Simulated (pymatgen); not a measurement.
# TiC: X-ray and neutron lines compared

TiC (space group Fm3̄m, No. 225), with a = 4.319 Å. The two patterns below are simulations from the same structure, for X-rays of 1.39222 Å and neutrons of 1.494 Å (without magnetic scattering). The axis d doesn’t depend on the wavelength, so lines of the same planes stand at the same place.

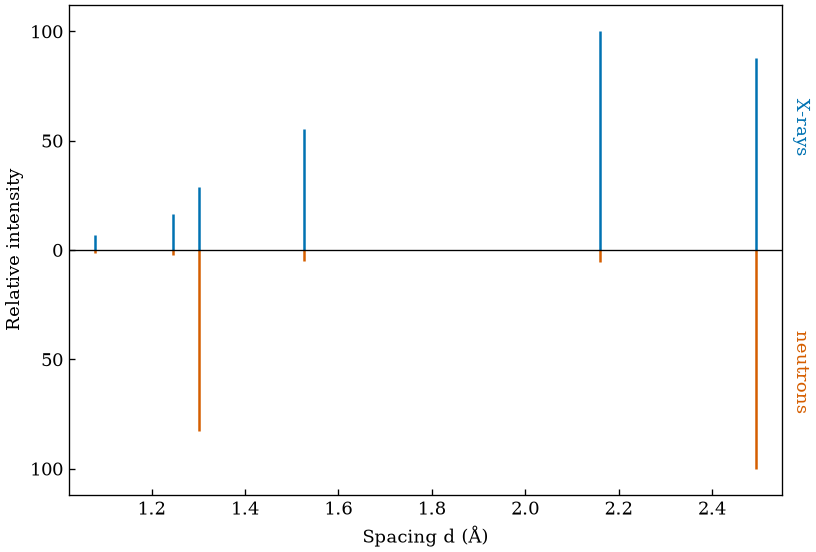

In the range that both cover, (200) (d = 2.159 Å) is the strongest line with X-rays and (111) (d = 2.493 Å) with neutrons. (311) goes from 29 % with X-rays to 83 % with neutrons. (200) goes from 100 % with X-rays to 5 % with neutrons. X-rays scatter from electrons, so Ti with 22 of them outweighs C with 6, and the atoms' scattering falls off towards small d. Neutrons scatter from nuclei, without such a fall-off, and with scattering lengths that have nothing to do with the number of electrons: −3.4 fm for Ti and 6.6 fm for C. The negative sign of Ti means a phase opposite to that of the other nuclei. The X-ray pattern was computed with B factors of 0.4 to 0.5 Å², the neutron pattern with B factors of 0.5 to 0.8 Å². Both patterns are scaled to their strongest line in the range shown; lines under about 1 % are missing.

Measured cost of the runs behind these results (pymatgen, TiC), all on 1 thread of Arm Neoverse N1, shared host:

| run | wall time |
| --- | --- |
| X-ray powder pattern | 2.8 s |
| neutron powder pattern | 2.5 s |
